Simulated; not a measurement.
# Charge state 0 of Mg_Al-H in AlN (P6_3mc), part 2 of 2

One charge state (0) of a complex in AlN (P6_3mc), run in a cell of 192 host atoms with 1 Mg put on a site of the host and 1 H added.

Plane-wave PAW DFT, LDA; relaxation and single points of a defect supercell.

So far. Step 2 (Relaxing the atoms, LDA): Neighbours of the added atoms: H193: N55 1.05, Al5 1.99, Al53 1.99 Å.

## (3) Single point

Level of this step: plane-wave PAW DFT, LDA; single point of a neutral defect supercell on the structure relaxed with LDA.

This run also reports how far each state near the gap is spread.

q0.point/input.yaml reads:

```yaml
crystal:
  checkpoint: "../q0.relax_smeared.run"
  host: checkpoint
basis:
  ecutwfc: 420
  xc_grid: 2
hamiltonian:
  xc: lda
kpoints:
  mp_grid: { grid: [1, 1, 1] }
scf:
  occupations: { method: fermi_dirac, width: 0.01 }
  max_iter: 60
output:
  forces: true
  eigenvalues: true
  charged_corrections:
    epsilon: [4.5, 4.5, 4.73]
    static_epsilon: [8.21, 8.21, 9.77]
    defect_position: [0.416667, 0.333333, 0.499003]
  eigenstates: { localisation: true }
  populations: true
  band_densities: [{ bands: [v1, v1] }, { bands: [c1, c1] }]
  write_density: true
  write_potential: true
  volumetric_format: npy
checkpoint:
  write: "../q0.point.run"
  compress: false
  write_wavefunctions: false
  write_every: 100000
```

On the command line:

```bash
$ dft run input.yaml --threads 4 --pin off --max-ram 14131MiB --backend cpu --events-out ev --progress --plain --runs-dir out
```

Numbers of over 12 decimals in the logs are rounded to 6 here.

What it wrote:

```text
[...]
crystal.checkpoint: the structure is that of <dir>, a `relax` run, at its step 8: its result, under lda at a charge of 0 e; 193 atoms read, 0 with a starting moment; no density is read with it (checkpoint.read); crystal.structure_sha256 for this input is
[...]
Crystal: 193 atoms, lattice volume = 1960.459 Å³
Basis set: ecut = 420 eV, 38359 PW (Γ), exchange–correlation on 180×180×200 points (8 copies of the dense FFT grid, shifted against one another)
Bands: 581, of which v1, the nominal top of the filled ones, is band 388 counted from 1 (387 counted from 0)
Symmetry: 1 space group operations
[...]
k-points: 1
[...]
SCF iter   1: F=—  HF=-86827.315933 eV  |F-HF|=—  |Δ(HF+E_count)|=         —  Δρ=8.60e-3  dr2=1.62e0  ethr=1.77e-3  ⟨swp⟩=6.0  Hψ=2661  notcnv=0  defer=75
[...]
SCF iter   8: F=-86826.770309 eV  HF=-86826.770309 eV  |F-HF|=1.21e-8  |Δ(HF+E_count)|=   6.07e-8  Δρ=7.17e-7  dr2=1.44e-8  ethr=1.29e-11  ⟨swp⟩=25.0  Hψ=5408  notcnv=0
SCF 1 converged in 8 iterations: F = -86826.770309 eV  dr2 = 1.44e-8
[...]
SCF converged after 8 iterations
Free energy (F): -86826.770309 eV
[...]
Internal energy: -86826.770309 eV  (E = F + TS)
E sigma→0 (E₀):  -86826.770309 eV
Fermi energy:    9.356000 eV
[...]
--- Forces (eV/Å), atoms counted from 1 ---
  atom   1  Al     0.00068750    -0.00044906     0.00013211
  atom   2  Al    -0.00047023    -0.00097993    -0.00167527
  [... 52 atoms left out ...]
  atom  55  N      0.00197454     0.00428826     0.00358069
  [... 6 atoms left out ...]
  atom  62  Al     0.00068055     0.00002915    -0.00210425
  [... 1 atom left out ...]
  atom  64  N     -0.00014661     0.00115723     0.00047895
  atom  65  Mg    -0.00002465    -0.00171066    -0.00165208
  atom  66  Al     0.00084940    -0.00041543    -0.00001733
  atom  67  N      0.00025699     0.00045847     0.00230544
  atom  68  N     -0.00041646     0.00082218     0.00190473
  [... 41 atoms left out ...]
  atom 110  Al    -0.00080474    -0.00001107    -0.00200044
  [... 3 atoms left out ...]
  atom 114  Al    -0.00010807    -0.00022436    -0.00010883
  atom 115  N      0.00049413     0.00091088     0.00231547
  [... 78 atoms left out ...]
  max |Σ_I F_I| component: 1.30e-5 eV/Å
--- Band table (eV) ---
[...]
--- Löwdin populations: 193 sites ---
  site symbol       q [e]
     0     Al      1.9190
     1     Al      1.9170
  [... 52 atoms left out ...]
    54      N      5.9973
  [... 6 atoms left out ...]
    61     Al      1.9467
  [... 1 atom left out ...]
    63      N      6.0237
    64     Mg      8.3757
    65     Al      1.9450
    66      N      6.1586
    67      N      6.1465
  [... 41 atoms left out ...]
   109     Al      1.9467
  [... 3 atoms left out ...]
   113     Al      1.9450
   114      N      6.1586
  [... 78 atoms left out ...]
  spilling = 0.008103 (of n_electrons = 776.000000)
--- Band densities, each state counted as filled ---
  window                                       electrons  max residual (eV)  cut levels
  bands: [v1, v1]                               2.000000             2.2e-9           0
  bands: [c1, c1]                               2.000000             7.6e-5           0
```

It took 60 s on 4 threads of Arm Neoverse V1, shared host; peak memory 3 GiB; 3.9 min of CPU time.

In the SCF lines HF is the Harris–Foulkes energy and dr2 the Hartree energy of the density residual, in eV; the loop may stop once dr2 is under the threshold and the program's other checks hold. Hψ counts applications of the Hamiltonian.

From eigenstates.tsv, first k-point; energies on the run's zero. The participation number counts the atoms that a state is spread over, of 193; bands count from 0.

```tsv
spin	band	energy (eV)	occupation	participation	largest share on	share
both	382	6.755	2.00	73.1	N68	0.04
both	383	6.870	2.00	99.8	N67	0.02
both	384	6.896	2.00	111.6	N68	0.02
both	385	6.958	2.00	19.4	N68	0.20
both	386	7.093	2.00	9.8	N67	0.21
both	387	7.188	2.00	45.1	N68	0.10
both	388	11.524	0.00	186.6	H193	0.01
both	389	11.982	0.00	108.1	H193	0.05
both	390	12.008	0.00	142.9	Al5	0.02
both	391	12.030	0.00	162.1	Al50	0.01
both	392	12.043	0.00	158.2	Al150	0.01
```

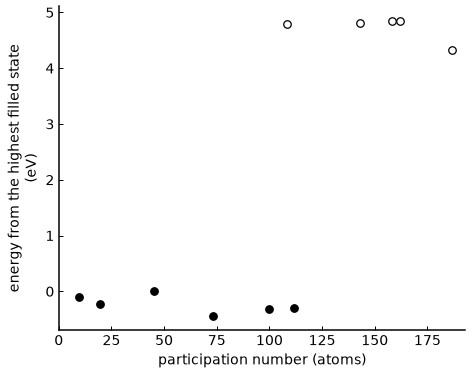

States next to the filling edge at the first k-point: energy against spread. Filled marks are occupied, open marks empty.

Under LDA at the zone centre alone, the highest filled state is spread over 45 of 193 atoms, and the lowest empty one, 4.34 eV above it, is spread over 187 of 193 atoms.

Valence electrons by atom (Löwdin), nearest atoms first, with the excess over far atoms of the same element, which can also hold differences between inequivalent host sites (the log counts sites from 0):

```tsv
atom	distance from the centre (Å)	electrons	excess
Mg65	0.03	8.376	-
N67	1.99	6.159	0.141
N68	1.99	6.146	0.129
N115	1.99	6.159	0.141
N55	2.15	5.997	-0.020
Al66	3.04	1.945	0.027
Al114	3.04	1.945	0.027
N64	3.05	6.024	0.006
```

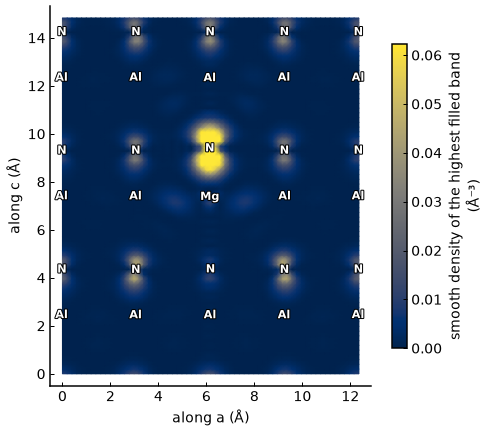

Smooth density of the highest filled band in the ac plane at fractional y = 0.333, through the centre, with atoms of Al and N and Mg within 0.45 Å of it.

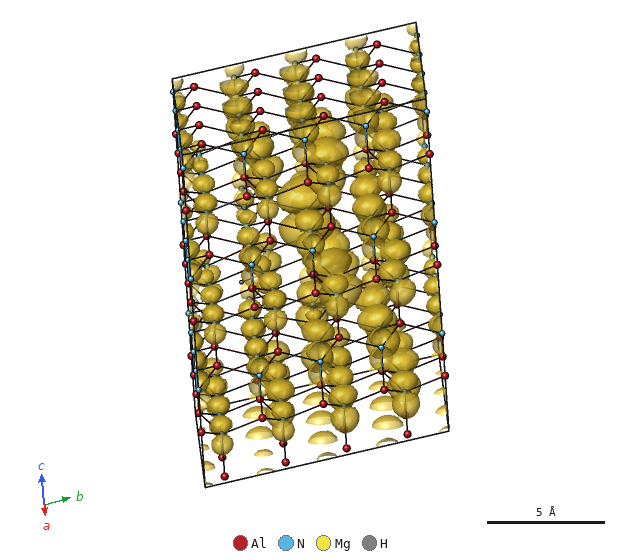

Surface of smooth density of the highest filled band = 0.003 Å⁻³, which holds about 70 % of the integral of its size. H lies hidden behind other atoms in this view.

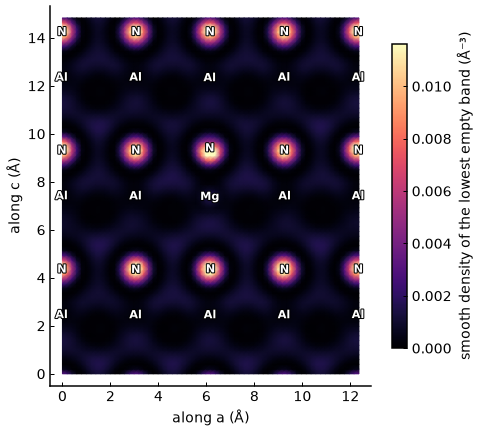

Smooth density of the lowest empty band in the ac plane at fractional y = 0.333, through the centre, with atoms of Al and N and Mg within 0.45 Å of it.

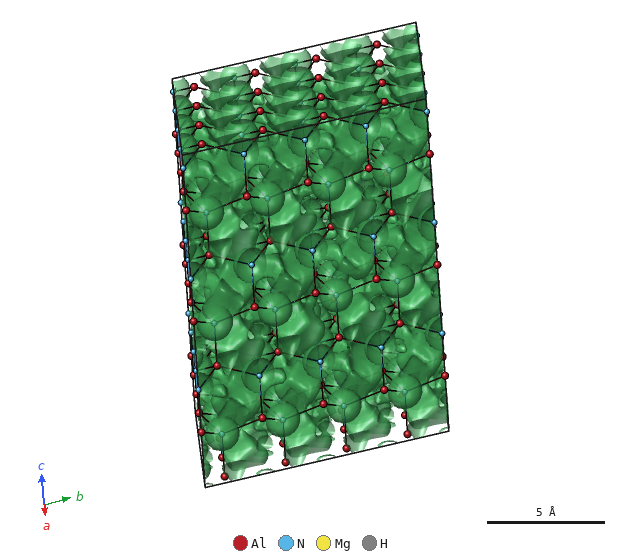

Surface of smooth density of the lowest empty band = 9.9e-4 Å⁻³, which holds about 70 % of the integral of its size. H lies hidden behind other atoms in this view.

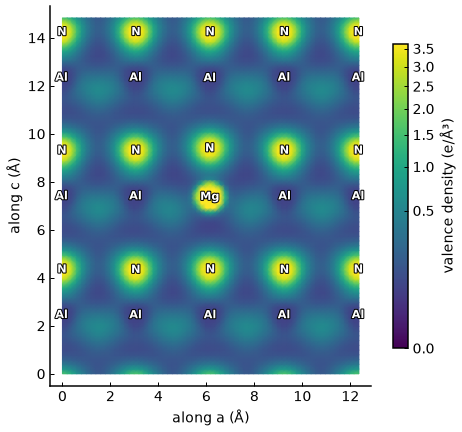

Valence density in the ac plane at fractional y = 0.333, through the centre, with atoms of Al and N and Mg within 0.45 Å of it. It is the smooth field of the valence electrons, not physical close to the nuclei. The colour scale is stretched toward low values.

From the caveats of place-levels on the LDA run of this state at the zone centre alone, each cut to its opening words:

- charge 0: its only k-point is the zone centre, where a defect's energies can be off by tenths of an eV or more

## (4) Results

```
charge                                                                 : 0
total moment                                                           : none, the run has no spin polarisation
energy gained in the first finished relaxation of this state as set up : 6.89 eV, from the start as set up
largest displacement from the places given at the start                : 0.30 Å
atoms nearest to the centre                                            : Mg 0.03, N 1.99, N 1.99, N 1.99, N 2.15, Al 3.04, Al 3.04, N 3.05, Al 3.06, Al 3.06, Al 3.08, Al 3.08, Al 3.09 Å
highest filled state at the first k-point                              : spread over 45 of 193 atoms
lowest empty state at the first k-point                                : 4.34 eV above it, spread over 187 of 193 atoms
```

**Reading.** At charge 0 the cell relaxes by 6.89 eV from its start (a figure that depends in part on that start) in its first finished relaxation; after the last one (LDA) atoms stand up to 0.30 Å from the places given at the start; at the first k-point the highest filled state is spread over 45 of 193 atoms and the lowest empty one lies 4.34 eV above it. place-levels (LDA) holds charge 0 at 0 μB. The energy fell by 6.893 eV from the randomly displaced start; against the sites as typed, H193 ends farthest off, by 0.30 Å. What this leaves open: sampling at the zone centre alone can move energies of charged and open-shell states by tenths of an eV or more in cells of this size; LDA makes the gap too small and tends to spread out bound carriers.

[Logs are printed without paths, hosts, clocks, repeated set-up lines and the standing remarks that a program may print on its own settings, such as how far it seeks lower states.]

[Hosts, paths, dates, database ids (printed as entryN), source tags and the programs' standing remarks are cut or masked in the printed files.]

[A defect's name tells the site on which it was built; relaxed atoms can leave that site.]

[For some hosts the program warned that the k-mesh of the response run may be too coarse for force constants and the static dielectric constant; such warnings are not shown here.]
